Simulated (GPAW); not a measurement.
# RbCl with and without local fields

RbCl (space group Fm3̄m, No. 225); a = 6.548 Å. GPAW computed the response with PBE, in the random-phase approximation with local fields, on a mesh of 9 × 9 × 9 k-points, with Lorentzian lines of 0.30 eV full width, widened afterwards by a Gaussian of 0.44 eV to dampen the ripples of the k-mesh.

The dashed curve comes from the same bands and matrix elements, but takes the inner field as uniform.

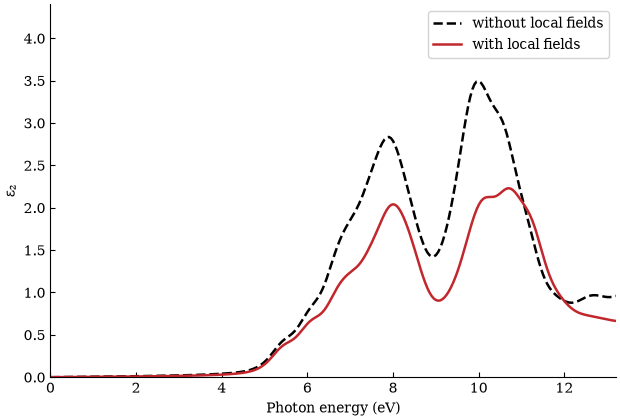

Local fields take the electrons' dielectric constant ε∞ from 2.60 to 2.20, a change of −15.5 %. Over the range shown they shrink the area under ε₂ by 27 %.

Small bumps, above all near the onset, can be left over from the k-mesh. The attraction between electron and hole is left out; with a gap this wide it binds excitons that shape the first part of a measured spectrum. PBE as a rule gives too small a gap, so direct absorption probably starts at a higher energy in the real crystal.

Wall times in the study that this comes from, which may hold more runs than are used here (GPAW, PBE, RbCl, 2 atoms, cutoff 500 eV), all on 1 thread of Arm Neoverse V1, shared host:

| run | k-mesh | local-field cutoff | wall time |
| --- | --- | --- | --- |
| SCF | 6×6×6 | – | 6.3 s |
| states at fixed density | 9×9×9 | – | 1.9 min |
| dielectric function | 9×9×9 | 50 eV | 14 s |

Each time is that of one step. Some steps read the files of earlier runs, which need not all be listed here.
